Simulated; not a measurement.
Field-gradient calculation, with input and output: K₂VCuS₄

System: K₂VCuS₄ (16 atoms in the cell).
Method: DFT, r2SCAN, plane-wave PAW, default files, scalar-relativistic, frozen cores, no spin polarisation.

The structure derives from a Materials Project entry. It belongs to a series of runs on one base structure; here: functional r2SCAN. Figures and captions count atoms from 1; the log counts them from 0 in places.

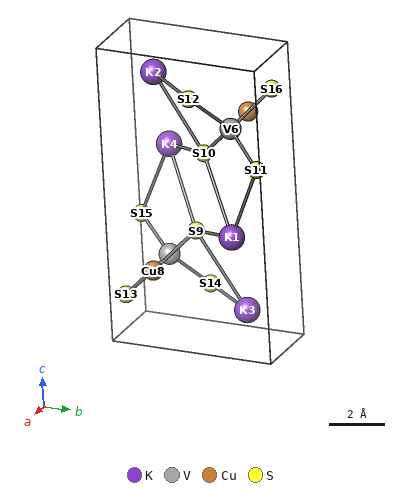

Figure 1. The structure (ball-and-stick view of the cell of the calculation, seen slightly off an axis; atoms are numbered from 1 in the order of the input).

### Input file
```yaml
crystal:
  lattice:
    - [5.428754, 0.0, 0.0]
    - [2.714377, 6.559983, 0.0]
    - [2.714377, 0.0, 11.498209]
  atoms:
    - { symbol: K, position: [0.806935, 0.754949, 0.393814] }
    - { symbol: K, position: [0.548842, 0.257108, 0.893925] }
    - { symbol: K, position: [0.440843, 0.745593, 0.107696] }
    - { symbol: K, position: [0.188659, 0.250512, 0.611075] }
    - { symbol: V, position: [0.366841, 0.2539, 0.253003] }
    - { symbol: V, position: [0.629372, 0.746111, 0.74627] }
    - { symbol: Cu, position: [0.118762, 0.751122, 0.753928] }
    - { symbol: Cu, position: [0.870981, 0.255964, 0.247515] }
    - { symbol: S, position: [0.453813, 0.450705, 0.357332] }
    - { symbol: S, position: [0.548646, 0.549954, 0.638751] }
    - { symbol: S, position: [0.813326, 0.937512, 0.639505] }
    - { symbol: S, position: [0.905699, 0.550646, 0.860341] }
    - { symbol: S, position: [0.766349, 0.05099, 0.139659] }
    - { symbol: S, position: [0.1079, 0.447558, 0.141065] }
    - { symbol: S, position: [0.185436, 0.050005, 0.357841] }
    - { symbol: S, position: [0.241756, 0.93707, 0.859454] }
kpoints:
  mp_grid: { grid: [6, 4, 3] }
scf:
  occupations: { method: fermi_dirac, width: 0.02 }
hamiltonian:
  xc: r2scan
  pseudopotentials: { kind: paw, frozen_core: stored }
output:
  forces: true
  stress: true
  populations: true
  efg:
    quadrupole_moments_barn: { K: 0.0603, V: -0.052, Cu: -0.22, S: -0.0694 }
```

Machine: 1 thread of Intel Xeon @ 2.90GHz (Ice Lake), 64 GiB of memory available, shared host.

Launched with:
```bash
dft run input.yaml --threads 1 --pin off --max-ram 3072MiB --backend cpu --events-out ev --progress --plain --runs-dir out
```

### What the program printed
```
Engine: dft, x86_64-unknown-linux-gnu
Pseudopotentials: kind: paw
Pseudopotential: K, paw, valence charge 9, recommended cutoff 500 eV (meta_gga), K.paw
Pseudopotential: V, paw, valence charge 13, recommended cutoff 500 eV (meta_gga), V.paw
Pseudopotential: Cu, paw, valence charge 19, recommended cutoff 500 eV (meta_gga), Cu.paw
Pseudopotential: S, paw, valence charge 6, recommended cutoff 500 eV (meta_gga), S.paw
Functional definition: r2SCAN
  parameter k0 = 0.174
  parameter k1 = 0.065
  parameter a1 = 4.9479
  exchange = r2scan_x(k0 = k0, k1 = k1, a1 = a1)
  correlation = r2scan_c
Crystal: 16 atoms, lattice volume = 409.480 Å³
Basis set: ecut = 500 eV, 10339 PW (Γ), exchange–correlation on 160×216×360 points (64 copies of the dense FFT grid, shifted against one another)
Bands: 90, of which v1, the nominal top of the filled ones, is band 74 counted from 1 (73 counted from 0)
Symmetry: 1 space group operations
Space group: P1 (ITA 1), of the structure as read, at distance tolerance 7.4e-5 Å
k-points: 38 of 72 (time reversal used)
Non-local potential: K, projectors of the file, l = 0: 3, l = 1: 2, l = 2: 2
Non-local potential: V, projectors of the file, l = 0: 3, l = 1: 2, l = 2: 3, l = 3: 1
Non-local potential: Cu, projectors of the file, l = 0: 3, l = 1: 2, l = 2: 3, l = 3: 1
Non-local potential: S, projectors of the file, l = 0: 2, l = 1: 2, l = 2: 2
PAW form: soft (Blöchl's): semilocal exchange-correlation on the pseudo side does not see the compensation charge
PAW frozen core: K, as the file was generated: the input asks for it (`frozen_core: stored`)
PAW frozen core: V, as the file was generated: the input asks for it (`frozen_core: stored`)
PAW frozen core: Cu, as the file was generated: the input asks for it (`frozen_core: stored`)
PAW frozen core: S, as the file was generated: the input asks for it (`frozen_core: stored`)
PAW one-centre angular grid: K, 302 points (default); XC on 160 Gauss nodes
PAW one-centre angular grid: V, 590 points (default); XC on 160 Gauss nodes
PAW one-centre angular grid: Cu, 590 points (default); XC on 160 Gauss nodes
PAW one-centre angular grid: S, 302 points (default); XC on 160 Gauss nodes
Initial density: superposition of atomic densities (neutral atoms: chi_scale 0, normalization atom), corrected by the library's trained network
Initial wavefunctions: pseudopotential atomic-orbital guess
Functional: x = r2scan, c = r2scan; τ floored in thin density (d = 2e-4 eV/Å³)
SCF iter   1: F=—  HF=-32532.115121 eV  |F-HF|=—  |Δ(HF+E_count)|=         —  Δρ=2.40e-2  dr2=2.63e0  dr2_τ=1.23e-1  ethr=1.77e-3  ⟨swp⟩=7.3  Hψ=13683  notcnv=0  defer=12
preconditioner: auto → Resta (q_TF=auto, 2.303 Å⁻¹)  ε∞=4.7  [insulator: Δε(μ)=1.764 eV  Ē_g=9.890 eV  σ=0.020 eV  W_gap=1.00  n_scr=88 (ndim 8)  ℏωp=19.1 eV  f_vac=0.091  D(μ)=0.00/eV (n_scr^D=0)  ε∞_Penn≈4.7]
SCF iter   2: F=—  HF=-32533.265723 eV  |F-HF|=—  |Δ(HF+E_count)|=    1.15e0  Δρ=6.28e-2  dr2=1.92e1  dr2_τ=3.99e-1  ethr=1.77e-3  ⟨swp⟩=3.0  Hψ=6734  notcnv=0  defer=433  recentre
SCF iter   3: F=—  HF=-32532.054461 eV  |F-HF|=—  |Δ(HF+E_count)|=    1.21e0  Δρ=8.32e-3  dr2=2.72e-1  dr2_τ=3.56e-3  ethr=1.77e-3  ⟨swp⟩=3.7  Hψ=4789  notcnv=0  defer=421
SCF iter   4: F=—  HF=-32532.050040 eV  |F-HF|=—  |Δ(HF+E_count)|=   4.42e-3  Δρ=6.70e-3  dr2=1.56e-1  dr2_τ=1.86e-3  ethr=1.83e-4  ⟨swp⟩=2.1  Hψ=5197  notcnv=0  defer=409
SCF iter   5: F=—  HF=-32532.042740 eV  |F-HF|=—  |Δ(HF+E_count)|=   7.30e-3  Δρ=6.12e-3  dr2=1.70e-1  dr2_τ=2.67e-3  ethr=1.05e-4  ⟨swp⟩=2.2  Hψ=4355  notcnv=0  defer=421
SCF iter   6: F=—  HF=-32532.032043 eV  |F-HF|=—  |Δ(HF+E_count)|=   1.07e-2  Δρ=2.84e-3  dr2=3.87e-2  dr2_τ=6.12e-4  ethr=1.05e-4  ⟨swp⟩=2.1  Hψ=3570  notcnv=0  defer=421
SCF iter   7: F=—  HF=-32532.029927 eV  |F-HF|=—  |Δ(HF+E_count)|=   2.12e-3  Δρ=1.61e-3  dr2=1.14e-2  dr2_τ=1.18e-4  ethr=2.61e-5  ⟨swp⟩=2.0  Hψ=3472  notcnv=0  defer=421
SCF iter   8: F=—  HF=-32532.029120 eV  |F-HF|=—  |Δ(HF+E_count)|=   8.07e-4  Δρ=4.99e-4  dr2=1.06e-3  dr2_τ=1.44e-5  ethr=7.73e-6  ⟨swp⟩=2.0  Hψ=4478  notcnv=0  defer=421
SCF iter   9: F=—  HF=-32532.029061 eV  |F-HF|=—  |Δ(HF+E_count)|=   5.84e-5  Δρ=2.63e-4  dr2=2.76e-4  dr2_τ=4.79e-6  ethr=7.19e-7  ⟨swp⟩=2.0  Hψ=4241  notcnv=0  defer=421
SCF iter  10: F=—  HF=-32532.029023 eV  |F-HF|=—  |Δ(HF+E_count)|=   3.83e-5  Δρ=5.79e-5  dr2=1.52e-5  dr2_τ=3.77e-7  ethr=1.86e-7  ⟨swp⟩=2.0  Hψ=4179  notcnv=0  defer=421
SCF iter  11: F=—  HF=-32532.029211 eV  |F-HF|=—  |Δ(HF+E_count)|=   1.88e-4  Δρ=1.21e-5  dr2=1.17e-6  dr2_τ=4.82e-8  ethr=1.03e-8  ⟨swp⟩=2.0  Hψ=4670  notcnv=0  defer=421
SCF iter  12: F=—  HF=-32532.029211 eV  |F-HF|=—  |Δ(HF+E_count)|=   1.20e-7  Δρ=5.23e-6  dr2=2.13e-7  dr2_τ=1.17e-8  ethr=7.90e-10  ⟨swp⟩=2.0  Hψ=4318  notcnv=0  defer=421
SCF iter  13: F=-32532.029211 eV  HF=-32532.029211 eV  |F-HF|=5.39e-8  |Δ(HF+E_count)|=   2.14e-8  Δρ=4.59e-6  dr2=7.13e-8  dr2_τ=1.20e-9  ethr=6.76e-11  ⟨swp⟩=11.3  Hψ=15209  notcnv=0
SCF 1 converged in 13 iterations: F = -32532.029211 eV  dr2 = 7.13e-8
  greatest PAW one-centre occupation: 1.000 electrons in one spin orbital (limit 2), on the Cu atom at site 7 (counted from 0), in its partial waves of l = 0
```

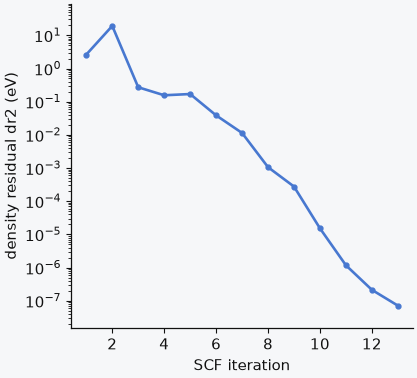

Figure 2. Convergence of the self-consistent field: density residual dr2 against the SCF iteration. The residual comes down, with one marked jump up, by a factor of about 7, at step 2.

```
SCF converged after 13 iterations
Free energy (F): -32532.029211 eV
Harris-Foulkes:  -32532.029211 eV  (|F-HF|=5.39e-8)
Internal energy: -32532.029211 eV  (E = F + TS)
E sigma→0 (E₀):  -32532.029211 eV
Fermi energy:    5.096841 eV
--- Per-component energies (eV) ---
  E_band       = -2341.227213
  E_kinetic    = 3134.959151
  E_local      = -22089.182302  (includes V_loc(G=0)·N_el)
  E_nonlocal   = 975.043658
  E_hartree    = 9583.543047
  E_xc         = -1688.566387
  E_vxc        = -2117.485118  (∫ρ·V_xc dr)
  E_paw        = -13627.744581  (= ΣΔE_a)
  E_vpaw       = -1535.748133  (= ΣTr[D̂ρ^β])
  E_aug_tail   = 0.000657  (compensation charges beyond the density's cutoff)
  E_vtau       = 124.057944  (kinetic-family band-sum trace: ∫τ·v_τ [+ j·A + Jᵃ·Aᵃ] dr)
  E_ewald      = -8820.082455
  E_smearing   = -0.000000  (= −TS)
  E_closure    = -0.000000  (closes the sum)
  Σ components = -32532.029211   (vs F -32532.029211, Δ=0.00e0)
--- Forces (eV/Å), atoms counted from 1 ---
  atom   1  K     -0.04932009    -0.00152178    -0.05971395
  atom   2  K     -0.01117769    -0.08741669     0.00715181
  atom   3  K      0.10457528     0.09778593    -0.00911311
  atom   4  K      0.03718600    -0.02948587    -0.03610331
  atom   5  V      0.82409307    -0.84799633    -0.53949019
  atom   6  V     -0.34782229    -0.47729029     0.87216365
  atom   7  Cu     0.08887068    -0.19473904    -0.18696173
  atom   8  Cu    -0.01213494    -0.17340109    -0.02298727
  atom   9  S     -0.19443201    -0.35793082    -0.14424529
  atom  10  S      0.09778351     0.41057533     0.36854662
  atom  11  S      0.19580246     0.07505214     0.03880123
  atom  12  S     -0.46945981     0.52169863    -0.60191460
  atom  13  S     -0.64815206     0.88804824     0.79813744
  atom  14  S     -0.24220988    -0.24279818     0.26844475
  atom  15  S      0.18491481     0.65414252    -0.31365722
  atom  16  S      0.44152982    -0.23472784    -0.43908682
  max |Σ_I F_I| component: 4.69e-5 eV/Å
--- Stress (GPa, compression-positive) ---
       -1.831624       0.491879       0.196617
        0.491884      -2.006371      -0.226247
        0.196618      -0.226247      -1.895818
  P = ⅓ Tr σ = -1.9113 GPa (-19.113 kbar)
--- PAW observables at the nuclei: V_zz in 10²¹ V/m², potentials from the cell's mean, atoms counted from 1 ---
  atom   1  K  V_zz =    +0.476730   η = 0.4093   by run symmetry: allowed   C_q = +0.6951 MHz
            electrostatic potential = -2063.528554 V   contact ρ = none
  atom   2  K  V_zz =    +0.505119   η = 0.5695   by run symmetry: allowed   C_q = +0.7365 MHz
            electrostatic potential = -2063.488743 V   contact ρ = none
  atom   3  K  V_zz =    +0.453944   η = 0.7879   by run symmetry: allowed   C_q = +0.6619 MHz
            electrostatic potential = -2063.570532 V   contact ρ = none
  atom   4  K  V_zz =    +0.416371   η = 0.7297   by run symmetry: allowed   C_q = +0.6071 MHz
            electrostatic potential = -2063.458281 V   contact ρ = none
  atom   5  V  V_zz =    +2.385233   η = 0.5214   by run symmetry: allowed   C_q = -2.9991 MHz
            electrostatic potential = -2684.084721 V   contact ρ = none
  atom   6  V  V_zz =    -1.877249   η = 0.1857   by run symmetry: allowed   C_q = +2.3604 MHz
            electrostatic potential = -2684.115888 V   contact ρ = none
  atom   7  Cu V_zz =    -2.009182   η = 0.3605   by run symmetry: allowed   C_q = +10.6880 MHz
            electrostatic potential = -3751.707842 V   contact ρ = none
  atom   8  Cu V_zz =    -1.516334   η = 0.8231   by run symmetry: allowed   C_q = +8.0663 MHz
            electrostatic potential = -3751.741340 V   contact ρ = none
  atom   9  S  V_zz =    -3.810623   η = 0.9017   by run symmetry: allowed   C_q = +6.3945 MHz
            electrostatic potential = -1630.421116 V   contact ρ = none
  atom  10  S  V_zz =    -3.534249   η = 0.8861   by run symmetry: allowed   C_q = +5.9308 MHz
            electrostatic potential = -1630.457548 V   contact ρ = none
  atom  11  S  V_zz =    +3.904320   η = 0.6034   by run symmetry: allowed   C_q = -6.5518 MHz
            electrostatic potential = -1630.385225 V   contact ρ = none
  atom  12  S  V_zz =    -4.289119   η = 0.5226   by run symmetry: allowed   C_q = +7.1975 MHz
            electrostatic potential = -1630.459761 V   contact ρ = none
  atom  13  S  V_zz =    -5.118267   η = 0.3816   by run symmetry: allowed   C_q = +8.5889 MHz
            electrostatic potential = -1630.515176 V   contact ρ = none
  atom  14  S  V_zz =    +3.679023   η = 0.8055   by run symmetry: allowed   C_q = -6.1737 MHz
            electrostatic potential = -1630.394781 V   contact ρ = none
  atom  15  S  V_zz =    +3.672958   η = 0.9230   by run symmetry: allowed   C_q = -6.1635 MHz
            electrostatic potential = -1630.445508 V   contact ρ = none
  atom  16  S  V_zz =    -4.057149   η = 0.4885   by run symmetry: allowed   C_q = +6.8082 MHz
            electrostatic potential = -1630.432291 V   contact ρ = none
--- Band table (eV; the first three rows and the last of 38) ---
  k-point 0: bands = ["-111.2067", "-111.1557", "-67.1126", "-67.0602", "-67.0239", "-66.9981", "-66.9816", "-66.9404", "-62.7068", "-62.6957", "-35.4451", "-35.4375", "-35.4226", "-35.4125", "-35.3899", "-35.3895", "-26.4377", "-26.4041", "-26.3729", "-26.3294", "-9.2811", "-9.2702", "-9.1965", "-9.1756", "-9.1687", "-9.1571", "-9.1398", "-9.1170", "-9.1067", "-9.0955", "-9.0673", "-9.0497", "-8.6188", "-8.3239", "-7.8428", "-7.7587", "-7.6792", "-7.6329", "-7.5953", "-7.4919", "-0.2898", "-0.1725", "0.5588", "0.6018", "0.7231", "0.9810", "0.9957", "1.0937", "1.1748", "1.2357", "1.3229", "1.3802", "1.4981", "1.7870", "1.8199", "1.9417", "1.9784", "2.0808", "2.1561", "2.2439", "2.3103", "2.6220", "2.7328", "2.7598", "2.8770", "2.9388", "3.1477", "3.1870", "3.6688", "3.7319", "3.7368", "3.8070", "3.8741", "3.9198", "5.8033", "5.8189", "5.9389", "6.0583", "6.3602", "6.7094", "6.7431", "6.9010", "6.9991", "7.1599", "8.1390", "9.7231", "9.8079", "9.9107", "10.0516", "10.6681"]
  k-point 1: bands = ["-111.2067", "-111.1557", "-67.1126", "-67.0602", "-67.0239", "-66.9981", "-66.9816", "-66.9404", "-62.7068", "-62.6957", "-35.4451", "-35.4375", "-35.4226", "-35.4125", "-35.3899", "-35.3895", "-26.4377", "-26.4041", "-26.3729", "-26.3294", "-9.2677", "-9.2524", "-9.2173", "-9.1777", "-9.1693", "-9.1527", "-9.1462", "-9.1169", "-9.1075", "-9.0978", "-9.0901", "-9.0495", "-8.5413", "-8.3946", "-7.8150", "-7.7713", "-7.6772", "-7.6370", "-7.5914", "-7.4959", "-0.2667", "-0.1985", "0.5578", "0.6011", "0.7870", "0.9177", "0.9974", "1.0852", "1.1709", "1.2094", "1.3301", "1.3810", "1.5651", "1.7135", "1.8669", "1.9534", "1.9785", "2.0305", "2.1295", "2.2276", "2.4273", "2.6372", "2.7125", "2.7451", "2.8722", "2.9196", "3.1506", "3.1847", "3.6644", "3.7247", "3.7357", "3.8061", "3.8813", "3.9177", "5.7884", "5.7953", "5.9687", "6.0302", "6.5456", "6.7046", "6.7416", "6.8970", "6.9452", "6.9989", "8.4597", "9.1399", "9.8837", "10.1299", "10.2052", "10.3414"]
  k-point 2: bands = ["-111.2067", "-111.1557", "-67.1126", "-67.0602", "-67.0239", "-66.9981", "-66.9816", "-66.9404", "-62.7068", "-62.6957", "-35.4451", "-35.4375", "-35.4226", "-35.4125", "-35.3899", "-35.3895", "-26.4376", "-26.4041", "-26.3729", "-26.3294", "-9.3379", "-9.2554", "-9.1996", "-9.1918", "-9.1696", "-9.1639", "-9.1406", "-9.1172", "-9.1062", "-9.0896", "-9.0631", "-9.0494", "-8.4986", "-8.2924", "-7.8234", "-7.7594", "-7.7239", "-7.6833", "-7.6117", "-7.5096", "-0.2031", "-0.0933", "0.5834", "0.6553", "0.7262", "0.8367", "0.9610", "1.0019", "1.2423", "1.2824", "1.3249", "1.3292", "1.4051", "1.6682", "1.8460", "1.9206", "2.0192", "2.0991", "2.2323", "2.3664", "2.4956", "2.5571", "2.8003", "2.8212", "2.9038", "2.9398", "3.1310", "3.1643", "3.5692", "3.6681", "3.7410", "3.7525", "3.7976", "3.8208", "5.8505", "5.9115", "5.9639", "6.0693", "6.4252", "6.5531", "6.6691", "6.7479", "6.7923", "7.1486", "8.6326", "9.5693", "10.1096", "10.2062", "10.2890", "10.5801"]
  k-point 37: bands = ["-111.2067", "-111.1557", "-67.1126", "-67.0603", "-67.0239", "-66.9981", "-66.9816", "-66.9404", "-62.7067", "-62.6956", "-35.4456", "-35.4382", "-35.4229", "-35.4125", "-35.3899", "-35.3895", "-26.4372", "-26.4040", "-26.3725", "-26.3293", "-9.2899", "-9.2735", "-9.2321", "-9.2269", "-9.1822", "-9.1661", "-9.1392", "-9.1303", "-9.1220", "-9.0880", "-9.0737", "-9.0483", "-8.1233", "-8.0772", "-7.9872", "-7.9472", "-7.7494", "-7.6897", "-7.6767", "-7.5744", "0.1733", "0.2216", "0.6567", "0.8251", "0.8905", "0.9862", "1.0224", "1.0660", "1.1567", "1.2586", "1.2829", "1.3721", "1.4524", "1.5066", "1.5312", "1.7114", "1.8113", "1.8553", "1.9213", "1.9359", "1.9921", "2.0806", "2.1473", "2.1709", "2.8446", "2.9071", "3.1298", "3.1732", "3.7266", "3.8996", "4.2307", "4.2725", "4.3148", "4.3253", "6.0463", "6.0986", "6.1962", "6.2010", "6.5951", "6.6737", "6.7678", "6.8400", "6.9733", "7.0890", "9.5004", "9.9838", "10.1811", "10.2849", "10.4464", "10.5862"]
--- Löwdin populations: 16 sites ---
  site symbol       q [e]
     0      K      8.2558
     1      K      8.2523
     2      K      8.2545
     3      K      8.2541
     4      V     12.2593
     5      V     12.2669
     6     Cu     18.2864
     7     Cu     18.2883
     8      S      6.6179
     9      S      6.6301
    10      S      6.5945
    11      S      6.6497
    12      S      6.6637
    13      S      6.5965
    14      S      6.6267
    15      S      6.6258
  spilling = 0.005929 (of n_electrons = 148.000000)
```

### File populations.tsv
```
# site	symbol	l	j	q
# orbitals = lowdin
# n_electrons = 148.000000
# spilling = 0.005929
0	K	0_3S	-	1.993155
0	K	0_4S	-	0.270724
0	K	1_3P	-	5.991925
1	K	0_3S	-	1.993070
1	K	0_4S	-	0.267221
1	K	1_3P	-	5.992020
2	K	0_3S	-	1.993094
2	K	0_4S	-	0.269503
2	K	1_3P	-	5.991881
3	K	0_3S	-	1.993159
3	K	0_4S	-	0.268737
3	K	1_3P	-	5.992186
4	V	0_3S	-	1.986851
4	V	0_4S	-	0.506585
4	V	1_3P	-	5.987299
4	V	2_3D	-	3.778596
5	V	0_3S	-	1.986592
5	V	0_4S	-	0.505523
5	V	1_3P	-	5.986890
5	V	2_3D	-	3.787926
6	Cu	0_3S	-	1.995722
6	Cu	0_4S	-	0.603062
6	Cu	1_3P	-	5.998758
6	Cu	2_3D	-	9.688815
7	Cu	0_3S	-	1.995846
7	Cu	0_4S	-	0.603461
7	Cu	1_3P	-	5.998783
7	Cu	2_3D	-	9.690212
8	S	0_3S	-	1.806685
8	S	1_3P	-	4.811167
9	S	0_3S	-	1.811024
9	S	1_3P	-	4.819047
10	S	0_3S	-	1.801985
10	S	1_3P	-	4.792560
11	S	0_3S	-	1.809488
11	S	1_3P	-	4.840237
12	S	0_3S	-	1.817910
12	S	1_3P	-	4.845769
13	S	0_3S	-	1.803629
13	S	1_3P	-	4.792874
14	S	0_3S	-	1.810147
14	S	1_3P	-	4.816540
15	S	0_3S	-	1.807123
15	S	1_3P	-	4.818691
```

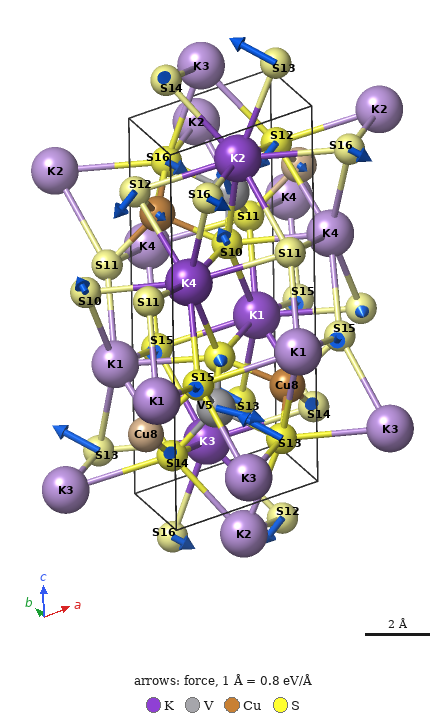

Figure 3. Forces on the atoms as blue arrows (ball-and-stick view of the cell of the calculation, seen slightly off an axis; neighbours outside the cell are drawn fainter; atoms are numbered from 1 in the order of the input); the smallest are left out. The largest act on S13 (1.36 eV/Å); V5 (1.30 eV/Å); V6 (1.05 eV/Å); S12 (0.92 eV/Å), among others. The geometry is not a stationary point of this energy.

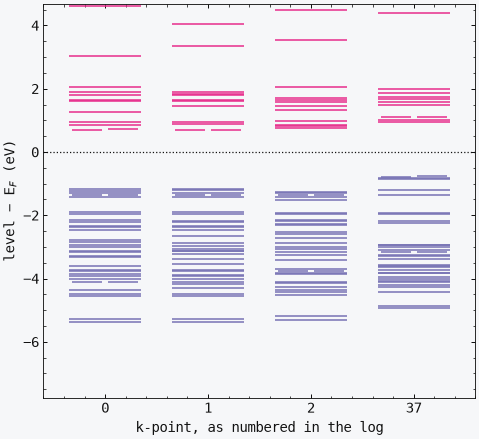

Figure 4. Kohn–Sham levels near the Fermi level (dotted) at the few k-points that the log prints; levels within 0.02 eV of each other stand side by side. Among these points the highest filled and lowest empty levels are 1.46 eV apart; the gap on the full mesh, 1.38 eV, has an edge at a point that isn't printed.

### Summary

```csv
quantity,value
outcome,converged
space group (tolerance 0.01 Å),P1 (1)
electrons treated,148
free energy,−32532.0292 eV
Fermi energy,5.097 eV
gap on the k-point mesh,1.38 eV
pressure,−1.91 GPa
field gradient V_zz (10²¹ V/m²),"K 0.48, K 0.51, K 0.45, K 0.42, V 2.39, V −1.88, Cu −2.01, Cu −1.52 (the first 8 of 16 sites)"
"largest force (length of the vector), held atoms and coordinates included",1.359 eV/Å
wall time,5.1 min
peak memory,2 GiB
```
